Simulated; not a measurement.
# C3H5B: a spread of methods and bases, part 2 of 2

Gaussian basis; the settings change from run to run.

## 7. B3LYP5/def2-TZVPP

File in.yaml:

```yaml
crystal:
  periodic: [false, false, false]
  atoms:
    - {symbol: B, position_ang: [-0.713232, 0.548034, -0.445418]}
    - {symbol: C, position_ang: [0.538149, 1.116305, 0.155364]}
    - {symbol: C, position_ang: [0.799423, -0.218342, 0.215815]}
    - {symbol: C, position_ang: [-0.555949, -0.851322, 0.302055]}
    - {symbol: H, position_ang: [-1.283994, 0.824972, -1.456779]}
    - {symbol: H, position_ang: [1.223364, 1.948799, 0.098051]}
    - {symbol: H, position_ang: [1.739166, -0.735902, 0.015997]}
    - {symbol: H, position_ang: [-0.716731, -1.794482, -0.219834]}
    - {symbol: H, position_ang: [-0.941498, -0.884465, 1.317649]}
basis:
  gaussian: {orbitals: def2-TZVPP}
hamiltonian: {xc: {name: B3LYP5}}
output: {forces: true}
```

Run with:

```sh
$ dft run in.yaml --threads 2 --pin off --events-out ev --progress --plain --max-ram 4352MiB
```

Output, cut to the lines that bear on the results:

```text
Functional definition: B3LYP5
  name "B3LYP5"
  cite "Stephens, Devlin, Chabalowski & Frisch, J. Phys. Chem. 98, 11623 (1994) doi:10.1021/j100096a001"
  cite "Becke, Phys. Rev. A 38, 3098 (1988) doi:10.1103/PhysRevA.38.3098"
  cite "Lee, Yang & Parr, Phys. Rev. B 37, 785 (1988) doi:10.1103/PhysRevB.37.785"
  cite "Vosko, Wilk & Nusair, Can. J. Phys. 58, 1200 (1980) doi:10.1139/p80-159"
[...]
1004 factors; their error is unknown
[...]
mean field -3865.92444730 eV, -142.0701030206 hartree, gradient 2.8e-5 eV, S^2 0.000000; 0 other end points of the search recorded, 0 dependent functions left out
[...]
reference -3865.92469738 eV, -142.0701122109 hartree; 14, 14 occupied and 180, 180 virtual orbitals, 1004 factors
Total energy: -3865.92469738 eV, -142.0701122109 hartree
Atom 0 at    -0.713232     0.548034    -0.445418 Å, force    -0.240966     0.173301    -0.189091 eV/Å
Atom 1 at     0.538149     1.116305     0.155364 Å, force     0.069325     0.091645    -0.043368 eV/Å
Atom 2 at     0.799423    -0.218342     0.215815 Å, force     0.356585    -0.071018     0.087550 eV/Å
Atom 3 at    -0.555949    -0.851322     0.302055 Å, force    -0.150335    -0.145186     0.042272 eV/Å
Atom 4 at    -1.283994     0.824972    -1.456779 Å, force     0.046004    -0.022619     0.103002 eV/Å
Atom 5 at     1.223364     1.948799     0.098051 Å, force    -0.040996    -0.046335     0.000462 eV/Å
Atom 6 at     1.739166    -0.735902     0.015997 Å, force    -0.041376     0.027142     0.017067 eV/Å
Atom 7 at    -0.716731    -1.794482    -0.219834 Å, force     0.000151     0.029044     0.031950 eV/Å
Atom 8 at    -0.941498    -0.884465     1.317649 Å, force     0.001608    -0.035974    -0.049845 eV/Å
Dipole moment:     0.227397    -0.097244     0.046641 e Å
```

Run time: 3.4 s. Hardware: 2 threads of Arm Neoverse V1, shared host; peak memory 0.37 GiB.

Largest force 0.374 eV/Å, dipole 1.21 D.

## 8. B2PLYP/x2c-TZVPPall

Options: relativity set to none, high accuracy.

Edit in.yaml of step 7 so:

```diff
@@ -13,4 +13,5 @@
 basis:
-  gaussian: {orbitals: def2-TZVPP}
-hamiltonian: {xc: {name: B3LYP5}}
+  gaussian: {orbitals: x2c-TZVPPall}
+hamiltonian: {xc: {name: B2PLYP}, pseudopotentials: {relativity: none}}
+accuracy: high
 output: {forces: true}
```

The command is unchanged.

Output, cut to the lines that bear on the results:

```text
Functional definition: B2PLYP
  name "B2PLYP"
  cite "Grimme, J. Chem. Phys. 124, 034108 (2006) doi:10.1063/1.2148954"
  cite "Becke, Phys. Rev. A 38, 3098 (1988) doi:10.1103/PhysRevA.38.3098"
  cite "Lee, Yang & Parr, Phys. Rev. B 37, 785 (1988) doi:10.1103/PhysRevB.37.785"
[...]
3367 factors; integrals over basis functions are off by at most 3.5e-9 eV
[...]
mean field -3859.43706429 eV, -141.8316960924 hartree, gradient 3.7e-8 eV, S^2 0.000000; 0 other end points of the search recorded, 0 dependent functions left out
4 core orbitals not correlated: weight in the atoms' cores, before any rotation towards them, 1.000 or more for the frozen orbitals, at most 0.000 for the correlated occupied ones
reference -3859.43709027 eV, -141.8316970471 hartree; 10, 10 occupied and 180, 180 virtual orbitals, 3367 factors
second order -19.39584807 eV of doubles, -0.00000000 eV of singles
[...]
WARN: the results are in doubt because the basis set is contracted for relativity, which is off
Total energy: -3864.67396925 eV, -142.0241487999 hartree
Atom 0 at    -0.713232     0.548034    -0.445418 Å, force    -0.321503     0.151516    -0.245977 eV/Å
Atom 1 at     0.538149     1.116305     0.155364 Å, force     0.098891     0.296632    -0.000677 eV/Å
Atom 2 at     0.799423    -0.218342     0.215815 Å, force     0.465571    -0.253787     0.056506 eV/Å
Atom 3 at    -0.555949    -0.851322     0.302055 Å, force    -0.215365    -0.205894     0.087891 eV/Å
Atom 4 at    -1.283994     0.824972    -1.456779 Å, force     0.081863    -0.037976     0.133251 eV/Å
Atom 5 at     1.223364     1.948799     0.098051 Å, force    -0.072180    -0.097185    -0.000057 eV/Å
Atom 6 at     1.739166    -0.735902     0.015997 Å, force    -0.103859     0.061788     0.030673 eV/Å
Atom 7 at    -0.716731    -1.794482    -0.219834 Å, force     0.020019     0.095839     0.050629 eV/Å
Atom 8 at    -0.941498    -0.884465     1.317649 Å, force     0.046564    -0.010933    -0.112240 eV/Å
Dipole moment:     0.229539    -0.094424     0.045538 e Å
In doubt: the basis set is contracted for relativity, which is off
```

Run time: 47 s. Hardware: 2 threads of Arm Neoverse V1, shared host; peak memory 1 GiB.

Largest force 0.533 eV/Å, dipole 1.21 D. The log holds a warning on this run.

## 9. RPA/def2-mTZVPP

Options: multiplicity 3.

Edit in.yaml of step 8 so:

```diff
@@ -13,5 +13,5 @@
 basis:
-  gaussian: {orbitals: x2c-TZVPPall}
-hamiltonian: {xc: {name: B2PLYP}, pseudopotentials: {relativity: none}}
-accuracy: high
-output: {forces: true}
+  gaussian: {orbitals: def2-mTZVPP}
+magnetization: {spin_polarized: true, initial_magnetization: 2}
+hamiltonian: {xc: {name: PBE}}
+correlation: {method: rpa}
```

Launched as before.

Output, cut to the lines that bear on the results:

```text
Functional definition: PBE
  name "PBE"
  cite "Perdew, Burke & Ernzerhof, Phys. Rev. Lett. 77, 3865 (1996) doi:10.1103/PhysRevLett.77.3865"
  parent pbe
[...]
946 factors; integrals over basis functions are off by at most 1.1e-3 eV
[...]
mean field -3858.13870251 eV, -141.7839821769 hartree, gradient 3.8e-6 eV, S^2 2.007055; 8 other end points of the search recorded, 0 dependent functions left out
4 core orbitals not correlated: weight in the atoms' cores, before any rotation towards them, 1.000 or more for the frozen orbitals, at most 0.000 for the correlated occupied ones
reference -3836.67455298 eV, -140.9951892306 hartree; 11, 9 occupied and 86, 88 virtual orbitals, 946 factors
Total energy: -3858.68295697 eV, -141.8039831596 hartree
```

Wall time 7.5 s (2 threads of Arm Neoverse V1, shared host).

⟨S²⟩ 2.007.

## 10. B2PLYP/aug-cc-pVDZ

This run has atoms shaken by 0.15 Å, high accuracy.

File in.yaml:

```yaml
crystal:
  periodic: [false, false, false]
  atoms:
    - {symbol: B, position_ang: [-0.675906, 0.522896, -0.433311]}
    - {symbol: C, position_ang: [0.461038, 1.376671, 0.111584]}
    - {symbol: C, position_ang: [1.048455, 0.012775, 0.529487]}
    - {symbol: C, position_ang: [-0.757365, -0.963891, 0.325486]}
    - {symbol: H, position_ang: [-1.216367, 1.105974, -1.768514]}
    - {symbol: H, position_ang: [1.323006, 1.834321, 0.026214]}
    - {symbol: H, position_ang: [1.647132, -0.512646, 0.289189]}
    - {symbol: H, position_ang: [-0.936967, -1.977067, -0.120231]}
    - {symbol: H, position_ang: [-1.048105, -0.862625, 1.367145]}
basis:
  gaussian: {orbitals: aug-cc-pVDZ}
hamiltonian: {xc: {name: B2PLYP}}
accuracy: high
```

The command is unchanged.

Output, cut to the lines that bear on the results:

```text
Functional definition: B2PLYP
  name "B2PLYP"
  cite "Grimme, J. Chem. Phys. 124, 034108 (2006) doi:10.1063/1.2148954"
  cite "Becke, Phys. Rev. A 38, 3098 (1988) doi:10.1103/PhysRevA.38.3098"
  cite "Lee, Yang & Parr, Phys. Rev. B 37, 785 (1988) doi:10.1103/PhysRevB.37.785"
[...]
2660 factors; integrals over basis functions are off by at most 2.9e-9 eV
[...]
mean field -3851.71057583 eV, -141.5477528786 hartree, gradient 3.7e-8 eV, S^2 0.000000; 0 other end points of the search recorded, 0 dependent functions left out
4 core orbitals not correlated: weight in the atoms' cores, before any rotation towards them, 1.000 or more for the frozen orbitals, at most 0.000 for the correlated occupied ones
reference -3851.71060704 eV, -141.5477540256 hartree; 10, 10 occupied and 123, 123 virtual orbitals, 2660 factors
second order -18.19957384 eV of doubles, -0.00000000 eV of singles
Total energy: -3856.62449198 eV, -141.7283359662 hartree
```

It took 13 s on 2 threads of Arm Neoverse V1, shared host; peak memory 0.52 GiB.

## 11. All runs side by side

```
               level  charge  multiplicity              geometry  functions  energy (eV)   time
rPW86-PBE/cc-pVTZ-DK       0             1               relaxed        190    -3879.257  6.5 s
   B2PLYP/cc-pVTZ-DK       0             1               relaxed        190    -3866.032   44 s
     B97/aug-cc-pVDZ       0             3               relaxed        137    -3861.650   14 s
   rPW86-PBE/cc-pVDZ      -1             2  scaled, point charge         81    -3872.488   11 s
 PBE-QIDH/def2-TZVPD       0             1                scaled        193    -3862.114    9 s
   B3LYP5/def2-TZVPP       0             1               relaxed        194    -3865.925  3.4 s
 B2PLYP/x2c-TZVPPall       0             1               relaxed        194    -3864.674   47 s
     RPA/def2-mTZVPP       0             3               relaxed        101    -3858.683  7.5 s
  B2PLYP/aug-cc-pVDZ       0             1                shaken        137    -3856.624   13 s
```

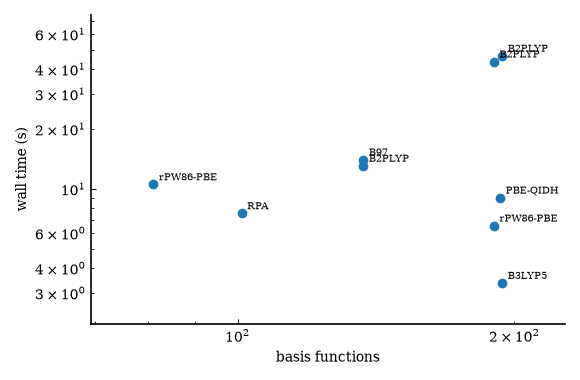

Wall time against the number of basis functions (shared host).

## 12. Outcome

The summary covers parts 1 to 2.

```
                                         quantity                      value
                                             runs                          9
                                         quickest   B3LYP5/def2-TZVPP, 3.4 s
                                          slowest  B2PLYP/x2c-TZVPPall, 47 s
spread of total energies, same state and geometry                    14.6 eV
                  dipole, same state and geometry             1.21 to 1.23 D
```

In words: Run time spans a factor of 14, from B3LYP5/def2-TZVPP to B2PLYP/x2c-TZVPPall. The jobs differ in tasks and options as well as level. The totals spread over 15 eV; they can't be compared across methods or bases. At the PBE0-D4/def2-TZVP geometry and in the same state, runs without warnings or point charges leave forces up to 0.55 eV/Å (B2PLYP/cc-pVTZ-DK), against 2.6 eV/Å where the atoms were moved. At that geometry and state the dipole changes by 2 % between the lowest and highest value.
